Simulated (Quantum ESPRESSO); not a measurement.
# Where the states of BaB₂N₂H₁₄ lie

BaB₂N₂H₁₄, orthorhombic, space group Pnc2 (No. 30), a = 6.778 Å, b = 6.718 Å and c = 8.699 Å. An LDA calculation by Quantum ESPRESSO (a plane-wave cutoff of 544 eV and 4 × 4 × 4 k-points). The curves are smoothed (Gaussian, σ = 0.17 eV). Zero is the top of the valence band.

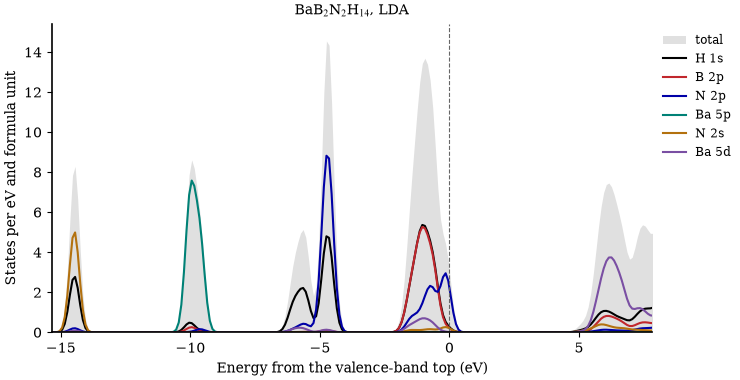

**Which shell gives the states between −14.7 and −14.2 eV, and how many electrons per formula unit do they hold?** Mostly N 2s (60 %) with H 1s (33 %); 4 electrons.

**Where in the plot is the highest peak of filled states, and what makes it?** Near −4.7 eV; mainly N 2p (61 %) with H 1s (33 %).

**What are the highest filled states made of?** A mix of H 1s (31 %), N 2p (30 %) and B 2p (29 %), counted over the uppermost 1 eV.

LDA as a rule gives too small a gap. Spin–orbit coupling is left out; it splits the Ba 5p level in two, over 1 eV apart.

Measured cost of this study's runs, whether or not they are used above (LDA, BaB2H14N2, 38 atoms, k-mesh 4×4×4, cutoff 544.2 eV), all on 2 MPI ranks of Arm Neoverse V1, shared host:

| program | run | wall time |
| --- | --- | --- |
| Quantum ESPRESSO's pw.x | SCF | 5.7 min |
| Quantum ESPRESSO's projwfc.x | projections | 9.5 s |

Each time is that of one step. Some steps read the files of earlier runs, which need not all be listed here.

[This study's Quantum ESPRESSO runs used version 7.5.]
